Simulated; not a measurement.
# Na interstitial in NaF: how the atoms around it move

A Na interstitial in NaF, a crystal with space group Fm3̄m: neutral, in a supercell of 55 atoms whose total spin moment was set to 1 μB. The atoms were relaxed with PBEsol.

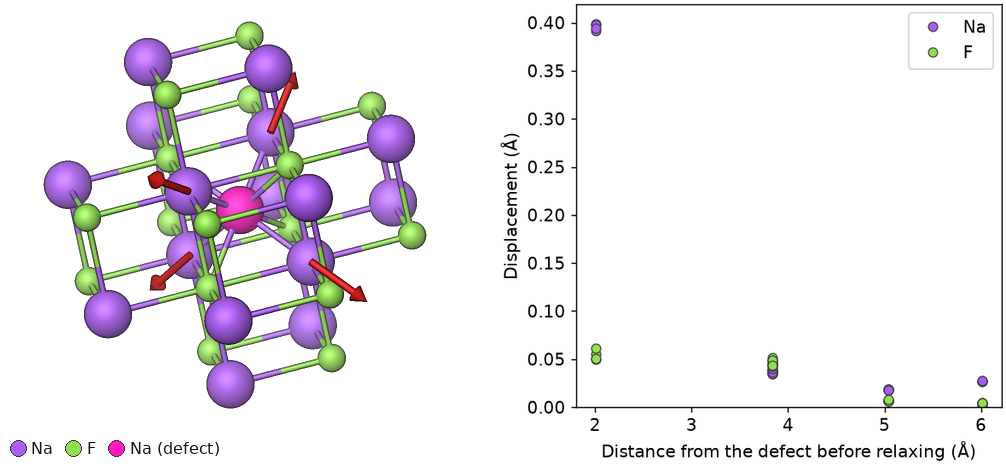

Left: the surroundings of the defect before relaxing, with arrows 4 times as long as the displacements. Right: how far each other atom moves.

The nearest neighbours of the Na atom are four F and four Na. Their distance from it grows from 2.00 to 2.23 Å on average. They don't all do so alike: afterwards they lie between 2.06 and 2.40 Å away. The largest displacement of another atom is 0.40 Å; beyond 4.9 Å, half the shortest distance between a defect and its periodic image, no atom moves by more than 0.03 Å.

The run (relaxation of atoms, PBEsol, spin-polarised, Na28F27, 55 atoms, k-mesh 1×1×1, cutoff 420 eV) took 39 s on 4 threads of Arm Neoverse V1, shared host.
